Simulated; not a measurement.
## CrTe2: which magnetic order is lowest

Does CrTe2 prefer parallel or opposed moments?

Main program and level: unnamed code; PBEsol with U = 3.5 eV on Cr d; plane-wave spin-polarised DFT, collinear, PAW, self-consistent single point; PAW set soft_1.

### 1. Starting point

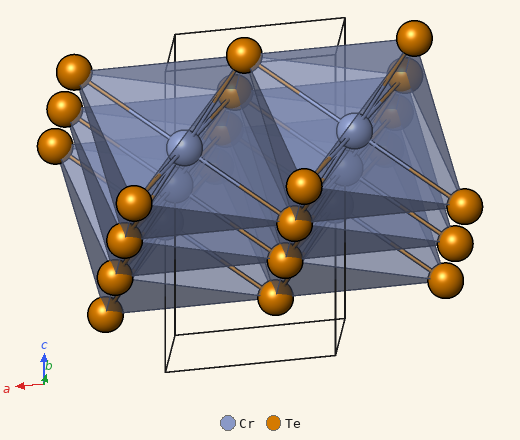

The cell as given, from a free direction (chromium light blue, tellurium orange). 1×2×1 cells are drawn. Some periodic images of atoms are drawn too.

Structure file:

```cif
data_structure
_symmetry_space_group_name_H-M 'P 1'
_symmetry_Int_Tables_number 1
_cell_length_a 3.8633
_cell_length_b 3.8633
_cell_length_c 6.1996
_cell_angle_alpha 90.000
_cell_angle_beta 90.000
_cell_angle_gamma 120.000
_cell_volume 80.13
loop_
_atom_site_label
_atom_site_type_symbol
_atom_site_fract_x
_atom_site_fract_y
_atom_site_fract_z
_atom_site_occupancy
Cr1 Cr 0.00000 0.00000 0.50000 1
Te2 Te 0.33333 0.66667 0.25212 1
Te3 Te 0.66667 0.33333 0.74788 1
```

### 2. Run 1 (ferro +)

A self-consistent run from these starting moments shows which magnetic state they lead to.

All moments start parallel, the simplest order.

Contents of input.yaml:

```yaml
crystal:
  lattice:
    - [3.8632595901, 0.0, 0.0]
    - [-1.9316297951, 3.3456809465, 0.0]
    - [0.0, 0.0, 6.1995532122]
  atoms:
    - { symbol: Cr, position: [0.0, 0.0, 0.5], spin: 3.0 }
    - { symbol: Te, position: [0.33333333, 0.66666667, 0.25212453] }
    - { symbol: Te, position: [0.66666667, 0.33333333, 0.74787547] }
magnetization:
  spin_polarized: true
kpoints:
  mp_grid: { grid: [8, 8, 6] }
hamiltonian:
  xc: pbesol
  hubbard:
    sites: [{ species: Cr, l: d, u_eff: 3.5 }]
    projectors: ortho-atomic
  pseudopotentials: { kind: paw, paw: { folder: soft_1 }, xc_functional: pbe }
scf:
  occupations: { method: fermi_dirac, width: 0.05 }
checkpoint:
  write: ground.run
  compress: false
  write_wavefunctions: false
  write_every: 100000
```

Started as:

```sh
$ dft run input.yaml --threads 4 --pin off --max-ram 8192MiB --backend cpu --events-out ev --progress --plain --runs-dir out
```

Numbers of over 12 decimals in the logs are rounded to 6 here.

The log of the run:

```text
Engine: dft, aarch64-unknown-linux-gnu
Pseudopotentials: kind: paw
Pseudopotential: Cr, paw, valence charge 14, recommended cutoff 420 eV (normal), soft_1/Cr.paw
Pseudopotential: Te, paw, valence charge 16, recommended cutoff 420 eV (normal), soft_1/Te.paw
Functional definition: PBEsol
  exchange = pbesol_x
  correlation = pbesol_c
Crystal: 3 atoms, lattice volume = 80.131 Å³
Basis set: ecut = 420 eV, 1557 PW (Γ)
Bands: 30, of which v1, the nominal top of the filled ones, is band 23 counted from 1 (22 counted from 0)
Symmetry: 12 space group operations
Space group: P-3m1 (ITA 164), of the structure as read, at distance tolerance 4.3e-5 Å
Magnetic group: BNS 164.85 (UNI 1315), of the structure as read, at distance tolerance 4.3e-5 Å
k-points: 50 of 384
Non-local potential: Cr, projectors of the file, l = 0: 3, l = 1: 2, l = 2: 3, l = 3: 1
Non-local potential: Te, projectors of the file, l = 0: 2, l = 1: 2, l = 2: 2, l = 3: 1
PAW form: soft (Blöchl's): semilocal exchange-correlation on the pseudo side does not see the compensation charge
PAW frozen core: Cr, regenerated for the run's functional, and the local potential with it (the file was generated under x = pbe(κ = 0.804, μ = 0.219515), c = pbe(β = 0.066725))
PAW frozen core: Te, regenerated for the run's functional, and the local potential with it (the file was generated under x = pbe(κ = 0.804, μ = 0.219515), c = pbe(β = 0.066725))
PAW one-centre angular grid: Cr, 590 points (default); XC on 64 Gauss nodes
PAW one-centre angular grid: Te, 590 points (default); XC on 64 Gauss nodes
Initial density: superposition of atomic densities (chi_scale 0.1, normalization cell)
Starting moments: Σ|m| = 3 μB on 1 of 3 sites
Initial wavefunctions: pseudopotential atomic-orbital guess
Functional: x = pbesol(κ = 0.804, μ = 0.123457), c = pbesol(β = 0.046)
SCF iter   1: F=—  HF=-17150.971591 eV  |F-HF|=—  |Δ(HF+E_count)|=         —  Δρ=6.97e-2 (↑6.97e-2 ↓3.18e-2)  dr2=8.58e0  dr2_m=5.48e-1  M=2.351 μB ∫|m|=3.504 μB  β_m=0.30  ethr=3.10e-3  ⟨swp⟩=7.8  Hψ=14187  notcnv=0
preconditioner: auto → Kerker (q_TF=auto, 2.487 Å⁻¹)  [metal: Δε(μ)=0.005 eV  Ē_g=8.611 eV  σ=0.050 eV  W_gap=0.02  n_scr=22 (ndim 8)  ℏωp=17.6 eV  f_vac=0.011  D(μ)=2.73/eV (n_scr^D=22)]
spin=Collinear: Kerker preconditioning applied to the charge; magnetization (m = ρ↑ − ρ↓) channel mixes plain (no charge-response kernel on spin).
SCF iter   2: F=—  HF=-17150.265258 eV  |F-HF|=—  |Δ(HF+E_count)|=   7.06e-1  Δρ=1.87e-2 (↑1.87e-2 ↓1.86e-2)  dr2=3.80e-1  dr2_m=1.89e-1  M=2.829 μB ∫|m|=4.116 μB  β_m=1.00  ethr=3.10e-3  ⟨swp⟩=3.1  Hψ=6975  notcnv=0  defer=157
SCF iter   3: F=—  HF=-17150.490283 eV  |F-HF|=—  |Δ(HF+E_count)|=   2.25e-1  Δρ=7.48e-3 (↑7.48e-3 ↓7.22e-3)  dr2=2.30e-1  dr2_m=5.43e-3  M=2.755 μB ∫|m|=4.369 μB  β_m=1.00  ethr=8.26e-4  ⟨swp⟩=2.3  Hψ=4517  notcnv=0  defer=154
SCF iter   4: F=—  HF=-17150.541098 eV  |F-HF|=—  |Δ(HF+E_count)|=   5.08e-2  Δρ=4.00e-3 (↑4.00e-3 ↓2.91e-3)  dr2=3.45e-2  dr2_m=8.04e-4  M=2.727 μB ∫|m|=4.440 μB  β_m=0.30  ethr=4.99e-4  ⟨swp⟩=3.1  Hψ=5618  notcnv=0  defer=154
Mixer restart at iter 4: flushing history
spin-set hold released at iteration 4 (site moments contracting): the magnetisation degrees of freedom join the quasi-Newton model from the next iteration; the mixer history was flushed
SCF iter   5: F=—  HF=-17150.586209 eV  |F-HF|=—  |Δ(HF+E_count)|=   4.51e-2  Δρ=2.82e-3 (↑2.82e-3 ↓1.40e-3)  dr2=2.66e-2  dr2_m=2.17e-3  M=2.752 μB ∫|m|=4.480 μB  β_m=0.53  ethr=7.50e-5  ⟨swp⟩=2.1  Hψ=5621  notcnv=0  defer=154
SCF iter   6: F=—  HF=-17150.627958 eV  |F-HF|=—  |Δ(HF+E_count)|=   4.17e-2  Δρ=1.88e-3 (↑1.88e-3 ↓9.32e-4)  dr2=1.46e-2  dr2_m=9.17e-4  M=2.756 μB ∫|m|=4.493 μB  β_m=0.76  ethr=5.77e-5  ⟨swp⟩=1.5  Hψ=3341  notcnv=0  defer=154
SCF iter   7: F=—  HF=-17150.640688 eV  |F-HF|=—  |Δ(HF+E_count)|=   1.27e-2  Δρ=5.66e-4 (↑5.66e-4 ↓3.97e-4)  dr2=1.89e-3  dr2_m=1.64e-5  M=2.756 μB ∫|m|=4.500 μB  β_m=0.88  ethr=3.16e-5  ⟨swp⟩=1.8  Hψ=3548  notcnv=0  defer=154
SCF iter   8: F=—  HF=-17150.640604 eV  |F-HF|=—  |Δ(HF+E_count)|=   8.42e-5  Δρ=1.62e-4 (↑1.62e-4 ↓1.33e-4)  dr2=2.40e-4  dr2_m=2.35e-6  M=2.758 μB ∫|m|=4.498 μB  β_m=0.91  ethr=4.11e-6  ⟨swp⟩=2.0  Hψ=3561  notcnv=0  defer=154
SCF iter   9: F=—  HF=-17150.640624 eV  |F-HF|=—  |Δ(HF+E_count)|=   2.04e-5  Δρ=3.13e-4 (↑3.13e-4 ↓1.26e-4)  dr2=2.48e-4  dr2_m=7.70e-6  M=2.759 μB ∫|m|=4.498 μB  β_m=0.95  ethr=5.21e-7  ⟨swp⟩=2.7  Hψ=4650  notcnv=0  defer=154
[...]
SCF 1 converged in 13 iterations: F = -17150.640606 eV  dr2 = 6.83e-9
  greatest PAW one-centre occupation: 1.000 electrons in one spin orbital (limit 2), on the Cr atom at site 0 (counted from 0), in its partial waves of l = 0
Symmetry: 4 space group operations
k-points: 114 of 384
Initial density: read from a saved state, or passed on in memory by an earlier SCF of this step, an earlier step, the calling program or the single point that the run made first
Starting moments: Σ|m| = 3 μB on 1 of 3 sites; this step starts from the density that it was given
[...]
preconditioner: auto → Kerker (q_TF=auto, 2.487 Å⁻¹)  [metal: Δε(μ)=0.013 eV  Ē_g=8.665 eV  σ=0.050 eV  W_gap=0.07  n_scr=22 (ndim 8)  ℏωp=17.6 eV  f_vac=0.020  D(μ)=1.64/eV (n_scr^D=8)]
spin=Collinear: Kerker preconditioning applied to the charge; magnetization (m = ρ↑ − ρ↓) channel mixes plain (no charge-response kernel on spin).
SCF iter   2: F=—  HF=-17150.642507 eV  |F-HF|=—  |Δ(HF+E_count)|=         —  Δρ=2.01e-3 (↑2.01e-3 ↓8.30e-4)  dr2=8.42e-3  dr2_m=8.19e-4  M=2.762 μB ∫|m|=4.474 μB  ethr=2.17e-6  ⟨swp⟩=1.0  Hψ=32559  notcnv=0
SCF iter   3: F=—  HF=-17150.640644 eV  |F-HF|=—  |Δ(HF+E_count)|=   1.86e-3  Δρ=4.42e-4 (↑4.42e-4 ↓3.62e-4)  dr2=7.02e-4  dr2_m=7.67e-6  M=2.756 μB ∫|m|=4.482 μB  ethr=2.17e-6  ⟨swp⟩=1.0  Hψ=17702  notcnv=0
SCF iter   4: F=—  HF=-17150.640603 eV  |F-HF|=—  |Δ(HF+E_count)|=   4.10e-5  Δρ=9.47e-5 (↑9.47e-5 ↓7.46e-5)  dr2=9.59e-6  dr2_m=4.06e-6  M=2.758 μB ∫|m|=4.493 μB  ethr=1.53e-6  ⟨swp⟩=1.0  Hψ=14668  notcnv=0
SCF iter   5: F=-17150.640606 eV  HF=-17150.640606 eV  |F-HF|=9.20e-9  |Δ(HF+E_count)|=   3.59e-6  Δρ=5.27e-6 (↑4.48e-6 ↓5.27e-6)  dr2=2.96e-8  dr2_m=9.99e-9  M=2.758 μB ∫|m|=4.496 μB  ethr=2.17e-10  ⟨swp⟩=2.7  Hψ=22036  notcnv=0
SCF iter   6: F=-17150.640606 eV  HF=-17150.640606 eV  |F-HF|=9.46e-9  |Δ(HF+E_count)|=  6.18e-11  Δρ=5.29e-6 (↑4.50e-6 ↓5.29e-6)  dr2=3.00e-8  dr2_m=1.00e-8  M=2.758 μB ∫|m|=4.496 μB  ethr=6.43e-11  ⟨swp⟩=1.0  Hψ=25279  notcnv=0
SCF 2 converged in 6 iterations: F = -17150.640606 eV  dr2 = 3.00e-8
SCF iter   1: F=—  HF=-17150.034925 eV  |F-HF|=—  |Δ(HF+E_count)|=         —  Δρ=1.95e-2 (↑1.95e-2 ↓5.65e-4)  dr2=2.99e-1  dr2_m=7.01e-2  M=2.691 μB ∫|m|=4.190 μB  ethr=2.17e-6  ⟨swp⟩=1.1  Hψ=55297  notcnv=0
preconditioner: auto → Kerker (q_TF=auto, 2.487 Å⁻¹)  [metal: Δε(μ)=0.019 eV  Ē_g=8.663 eV  σ=0.050 eV  W_gap=0.09  n_scr=22 (ndim 8)  ℏωp=17.6 eV  f_vac=0.020  D(μ)=1.69/eV (n_scr^D=8)]
spin=Collinear: Kerker preconditioning applied to the charge; magnetization (m = ρ↑ − ρ↓) channel mixes plain (no charge-response kernel on spin).
SCF iter   2: F=—  HF=-17150.642616 eV  |F-HF|=—  |Δ(HF+E_count)|=         —  Δρ=1.95e-3 (↑1.95e-3 ↓8.60e-4)  dr2=8.76e-3  dr2_m=7.74e-4  M=2.762 μB ∫|m|=4.474 μB  ethr=2.17e-6  ⟨swp⟩=1.1  Hψ=32588  notcnv=0
SCF iter   3: F=—  HF=-17150.640615 eV  |F-HF|=—  |Δ(HF+E_count)|=   2.00e-3  Δρ=8.56e-5 (↑8.56e-5 ↓7.01e-5)  dr2=5.07e-5  dr2_m=2.22e-6  M=2.758 μB ∫|m|=4.494 μB  ethr=2.17e-6  ⟨swp⟩=1.0  Hψ=16296  notcnv=0
SCF iter   4: F=-17150.640606 eV  HF=-17150.640606 eV  |F-HF|=3.47e-9  |Δ(HF+E_count)|=   8.69e-6  Δρ=1.36e-6 (↑1.36e-6 ↓1.35e-6)  dr2=4.61e-9  dr2_m=4.33e-10  M=2.758 μB ∫|m|=4.497 μB  ethr=2.17e-10  ⟨swp⟩=2.9  Hψ=19423  notcnv=0
SCF iter   5: F=-17150.640606 eV  HF=-17150.640606 eV  |F-HF|=3.40e-9  |Δ(HF+E_count)|=  9.46e-11  Δρ=1.36e-6 (↑1.36e-6 ↓1.35e-6)  dr2=4.61e-9  dr2_m=4.33e-10  M=2.758 μB ∫|m|=4.497 μB  ethr=1.00e-11  ⟨swp⟩=1.0  Hψ=23782  notcnv=0
SCF 3 converged in 5 iterations: F = -17150.640606 eV  dr2 = 4.61e-9
an SCF from another whole filling of 1 corrected shell (1 electron), with 8 of the crystal's symmetry operations given up (114 k-points in place of 50), reached no lower state that the run goes on to. This is no proof of a minimum. Whole fillings of corrected shells: 2 of 2 tried, 0 with no close
SCF converged after 13 iterations
Magnetization: 2.7581 μB (24.3791 up, 21.6209 down)
Absolute magnetization: 4.5012 μB (∫|ρ↑−ρ↓|, with the PAW one-centre terms)
Spin contamination: 0.6057 ħ² per cell (⟨S²⟩ above its minimum at these occupations)
Per-site moments (μB) at R_I (Å): [(3.333566, 1.117291), (-0.257675, 1.117291), (-0.257675, 1.117291)]
Free energy (F): -17150.640606 eV
Harris-Foulkes:  -17150.640606 eV  (|F-HF|=2.46e-9)
Internal energy: -17150.626619 eV  (E = F + TS)
E sigma→0 (E₀):  -17150.633613 eV
Entropy (-TS):   -0.013987 eV (-4.662 meV/atom)
Fermi energy:    9.418872 eV
--- Per-component energies (eV) ---
  E_band       = -755.770539
  E_kinetic    = 646.452719
  E_local      = -5176.917912  (includes V_loc(G=0)·N_el)
  E_nonlocal   = 187.177298
  E_hartree    = 2505.767962
  E_xc         = -356.323393
  E_vxc        = -348.462620  (∫ρ·V_xc dr)
  E_hubbard    = 1.786499  (on-site DFT+U / exact-exchange correction)
  E_vhub       = -5.185171  (the Hubbard potential's part of the band-sum identity)
  E_paw        = -10383.569336  (= ΣΔE_a)
  E_vpaw       = -1070.370833  (= ΣTr[D̂ρ^β])
  E_aug_tail   = 0.001018  (compensation charges beyond the density's cutoff)
  E_ewald      = -4575.911095
  E_core_change = 0.909622  (= ΣΔE_core)
  E_smearing   = -0.013987  (= −TS)
  E_closure    = 0.000000  (closes the sum)
  Σ components = -17150.640606   (vs F -17150.640606, Δ=0.00e0)
Occupation matrices written to <dir>
```

Wall time 73 s (4 threads of Arm Neoverse V1, shared host); peak memory 1.4 GiB.

Reading the cycles: dr2 is the Hartree energy of the density residual (eV), the measure of convergence; HF is the Harris–Foulkes estimate of the energy, which meets the free energy F at convergence.

Site moment by atom:

```csv
atom,site moment (μB)
Cr1,3.33
Te2,-0.26
Te3,-0.26
```

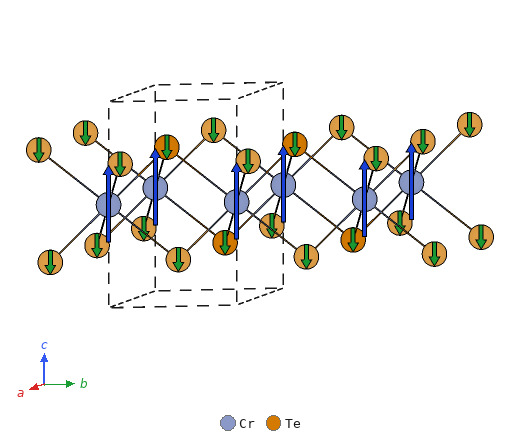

Site moment as arrows, the longest 3.33 μB. Up and down stand for the sign. Arrows give size and sign along the axis of quantisation, drawn up and down the page. Each arrow also spans its atom, so small moments look longer than they are. The two directions have two colours. 1×2×1 cells are drawn. Some periodic images of atoms are drawn too.

The run ends ferromagnetic, with moments up to 3.33 μB.

### 3. Run 2 (antiferro q=(0,1/2,1/2) +−)

Wavevectors q are in fractions of the reciprocal vectors of the first cell as typed.

Now an order with opposed moments, at the same cutoff and smearing.

To compare like with like, the orbital state of the lowest run so far is carried over.

The cell is doubled to 6 atoms to hold this order.

Contents of input.yaml:

```yaml
crystal:
  lattice:
    - [3.8632595901, 0.0, 0.0]
    - [-3.8632595902, 6.691361893, 0.0]
    - [-1.9316297951, 3.3456809465, 6.1995532122]
  atoms:
    - { symbol: Cr, position: [0.0, 0.75, 0.5], spin: 3.0 }
    - { symbol: Cr, position: [0.0, 0.25, 0.5], spin: -3.0 }
    - { symbol: Te, position: [0.33333333, 0.20727107, 0.25212453] }
    - { symbol: Te, position: [0.33333333, 0.70727107, 0.25212453] }
    - { symbol: Te, position: [0.66666667, 0.79272893, 0.74787547] }
    - { symbol: Te, position: [0.66666667, 0.29272893, 0.74787547] }
magnetization:
  spin_polarized: true
kpoints:
  mp_grid: { grid: [10, 5, 10] }
hamiltonian:
  xc: pbesol
  hubbard:
    occupation_matrices:
      a0_more:
        matrix:
          - [0.9763, 0.0, 0.0, 0.0, 0.0]
          - [0.0, 0.7861, 0.0, 0.0, 0.126]
          - [0.0, 0.0, 0.7861, 0.126, 0.0]
          - [0.0, 0.0, 0.126, 0.8933, 0.0]
          - [0.0, 0.126, 0.0, 0.0, 0.8933]
      a0_less:
        matrix:
          - [0.0546, 0.0, 0.0, 0.0, 0.0]
          - [0.0, 0.1863, 0.0, 0.0, -0.0917]
          - [0.0, 0.0, 0.1863, -0.0917, 0.0]
          - [0.0, 0.0, -0.0917, 0.1213, 0.0]
          - [0.0, -0.0917, 0.0, 0.0, 0.1213]
    sites:
      - { site: 0, l: d, u_eff: 3.5, starting_ns: [{ spin: up, occupation_matrix: a0_more }, { spin: down, occupation_matrix: a0_less }] }
      - { site: 1, l: d, u_eff: 3.5, starting_ns: [{ spin: up, occupation_matrix: a0_less }, { spin: down, occupation_matrix: a0_more }] }
    projectors: ortho-atomic
  pseudopotentials: { kind: paw, paw: { folder: soft_1 }, xc_functional: pbe }
scf:
  occupations: { method: fermi_dirac, width: 0.05 }
  lower_state_search: "off"
checkpoint:
  write: ground.run
  compress: false
  write_wavefunctions: false
  write_every: 100000
```

The log of the run:

```text
[...]
Crystal: 6 atoms, lattice volume = 160.261 Å³
Basis set: ecut = 420 eV, 3105 PW (Γ)
Bands: 59, of which v1, the nominal top of the filled ones, is band 46 counted from 1 (45 counted from 0)
Symmetry: 4 space group operations
[...]
k-points: 141 of 500
[...]
Starting moments: Σ|m| = 6 μB on 2 of 6 sites
Starting magnetic order: antiferromagnet; a translation exchanges its spin sublattices: spin-degenerate at every k-point
[...]
SCF iter   1: F=—  HF=-34302.249490 eV  |F-HF|=—  |Δ(HF+E_count)|=         —  Δρ=5.06e-2 (↑5.06e-2 ↓5.06e-2)  dr2=1.48e1  dr2_m=9.22e-1  M=0.000 μB ∫|m|=6.597 μB  β_m=1.00  ethr=3.10e-3  ⟨swp⟩=6.1  Hψ=31763  notcnv=0  defer=249
[...]
SCF iter  13: F=-34301.114833 eV  HF=-34301.114833 eV  |F-HF|=1.38e-10  |Δ(HF+E_count)|=   6.75e-8  Δρ=7.84e-7 (↑7.84e-7 ↓7.84e-7)  dr2=7.03e-9  dr2_m=9.88e-11  M=0.000 μB ∫|m|=8.118 μB  ethr=1.09e-10  ⟨swp⟩=2.2  Hψ=15312  notcnv=0
SCF 1 converged in 13 iterations: F = -34301.114833 eV  dr2 = 7.03e-9
[...]
SCF converged after 13 iterations
Magnetization: 0.0000 μB (46.0000 up, 46.0000 down)
Absolute magnetization: 8.1147 μB (∫|ρ↑−ρ↓|, with the PAW one-centre terms)
[...]
Per-site moments (μB) at R_I (Å): [(3.300285, 1.117291), (-3.300285, 1.117291), (0.056717, 1.117291), (-0.056717, 1.117291), (-0.056717, 1.117291), (0.056717, 1.117291)]
Free energy (F): -34301.114833 eV
[...]
Internal energy: -34301.092308 eV  (E = F + TS)
E sigma→0 (E₀):  -34301.103570 eV
Entropy (-TS):   -0.022525 eV (-3.754 meV/atom)
Fermi energy:    9.479711 eV
[...]
--- Specified on-site occupations, and those of the state reported ---
  electrons in the specified blocks: 10.0098 specified, 9.9860 found
  site 1 (l=d) ↓: largest change of an orbital's occupation 0.0335; electrons 4.3351 specified, 4.3133 found; spectral distance 0.0334
  site 0 (l=d) ↑: largest change of an orbital's occupation 0.0335; electrons 4.3351 specified, 4.3133 found; spectral distance 0.0334
[...]
Occupation matrices written to <dir>
```

The job ended after 24 s (4 threads; peak memory 2 GiB).

Site moment by atom:

```csv
atom,site moment (μB)
Cr1,3.30
Cr2,-3.30
Te3,0.06
Te4,-0.06
Te5,-0.06
Te6,0.06
```

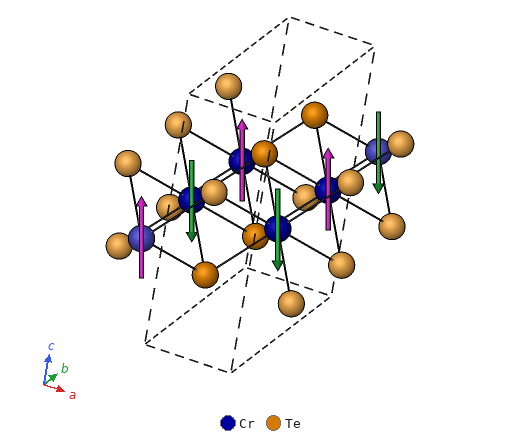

Site moment as arrows, the longest 3.30 μB. Up and down stand for the sign. Arrows give size and sign along the axis of quantisation, drawn up and down the page. The two directions have two colours. Some periodic images of atoms are drawn too.

The run ends antiferromagnetic, with moments up to 3.30 μB, 27.7 meV an atom above the first run in free energy.

### 4. Start 3: antiferro q=(0,0,1/2) +−

The density is converged from the given moments; the state reached depends on that start.

To compare like with like, the orbital state of the lowest run so far is carried over.

The cell is doubled to 6 atoms to hold this order.

This run holds the same structure in another cell (b 7.727 → 3.863 Å, c 7.305 → 12.399 Å, α 58.1 → 90.0°, β 105.3 → 90.0°).

input.yaml, the sections that differ from step 3:

```yaml
crystal:
  lattice:
    - [3.8632595901, 0.0, 0.0]
    - [-1.9316297951, 3.3456809465, 0.0]
    - [0.0, 0.0, 12.3991064244]
  atoms:
    - { symbol: Cr, position: [0.0, 0.0, 0.25], spin: 3.0 }
    - { symbol: Cr, position: [0.0, 0.0, 0.75], spin: -3.0 }
    - { symbol: Te, position: [0.33333333, 0.66666667, 0.126062265] }
    - { symbol: Te, position: [0.33333333, 0.66666667, 0.626062265] }
    - { symbol: Te, position: [0.66666667, 0.33333333, 0.373937735] }
    - { symbol: Te, position: [0.66666667, 0.33333333, 0.873937735] }
kpoints:
  mp_grid: { grid: [8, 8, 3] }
# magnetization, hamiltonian, scf, checkpoint: as in step 3
```

The log of the run:

```text
[...]
Crystal: 6 atoms, lattice volume = 160.261 Å³
Basis set: ecut = 420 eV, 3125 PW (Γ)
Bands: 59, of which v1, the nominal top of the filled ones, is band 46 counted from 1 (45 counted from 0)
Symmetry: 12 space group operations
[...]
k-points: 25 of 192
[...]
Starting moments: Σ|m| = 6 μB on 2 of 6 sites
[...]
Free energy (F): -34301.361674 eV
[...]
Internal energy: -34301.343315 eV  (E = F + TS)
E sigma→0 (E₀):  -34301.352495 eV
Entropy (-TS):   -0.018359 eV (-3.060 meV/atom)
Fermi energy:    9.455069 eV
[...]
--- Specified on-site occupations, and those of the state reported ---
  electrons in the specified blocks: 10.0098 specified, 9.9971 found
[...]
Occupation matrices written to <dir>
[key lines of the parts left out:]
SCF converged after 13 iterations
Magnetization: 0.0000 μB (46.0000 up, 46.0000 down)
```

Run time: 5.3 s. Hardware: 4 threads; peak memory 0.75 GiB.

Site moment by atom:

```csv
atom,site moment (μB)
Cr1,3.39
Cr2,-3.39
Te3,-0.25
Te4,0.25
Te5,-0.25
Te6,0.25
```

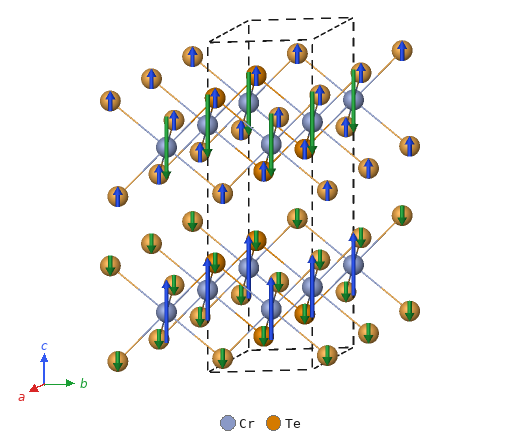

Site moment as arrows, the longest 3.39 μB. Up and down stand for the sign. Arrows give size and sign along the axis of quantisation, drawn up and down the page. Each arrow also spans its atom, so small moments look longer than they are. The two directions have two colours. 2×1×1 cells are drawn. Some periodic images of atoms are drawn too.

The run ends antiferromagnetic, with moments up to 3.39 μB, 13.4 meV an atom below the first run in free energy.

(Continued in part 2 of 2.)

[Logs and program files are shortened in this print: banners, set-up blocks, solver, clock and traceback lines can be left out without a mark of their own.]

[Logs are printed without paths, hosts, clocks, repeated set-up lines and the standing remarks that a program may print on its own settings, such as how far it seeks lower states.]

[Hosts, paths, dates, database ids (printed as entryN), source tags and the programs' standing remarks are cut or masked in the printed files.]

[Where a cell is said to come from a database of computed structures, the database is the Materials Project.]
